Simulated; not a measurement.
# Neighbours in ZrFe₂, shell by shell

ZrFe₂ (space group Fd3̄m, No. 227), with a = 6.921 Å. This is the relaxed structure, by PBEsol.

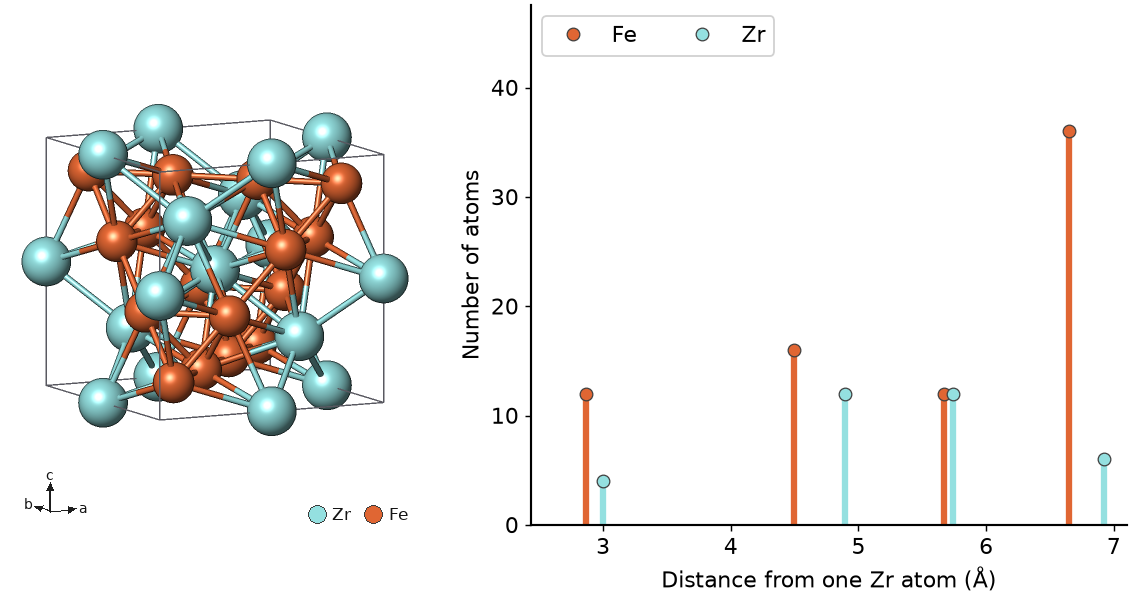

Counting outward from one Zr, the atoms come in shells: 12 Fe at 2.87 Å, 4 Zr at 3.00 Å, 16 Fe at 4.50 Å and 12 Zr at 4.89 Å. A pair distribution function has its peaks at these distances, each broadened by the atoms' motion. The nearest other Zr atoms lie 3.00 Å away, 1.04 times as far as the first shell.

| distance (Å) | element | atoms |
| --- | --- | --- |
| 2.869 | Fe | 12 |
| 2.997 | Zr | 4 |
| 4.495 | Fe | 16 |
| 4.894 | Zr | 12 |
| 5.673 | Fe | 12 |
| 5.739 | Zr | 12 |
| 6.645 | Fe | 36 |
| 6.921 | Zr | 6 |

The run says nothing on whether this crystal structure is the stable one.

Measured cost: 38 s on 4 threads of Intel Xeon Platinum 8488C (Sapphire Rapids), shared host (cell relaxation, PBEsol, spin-polarised, ZrFe2, 6 atoms, k-mesh 10×10×10, cutoff 420 eV).
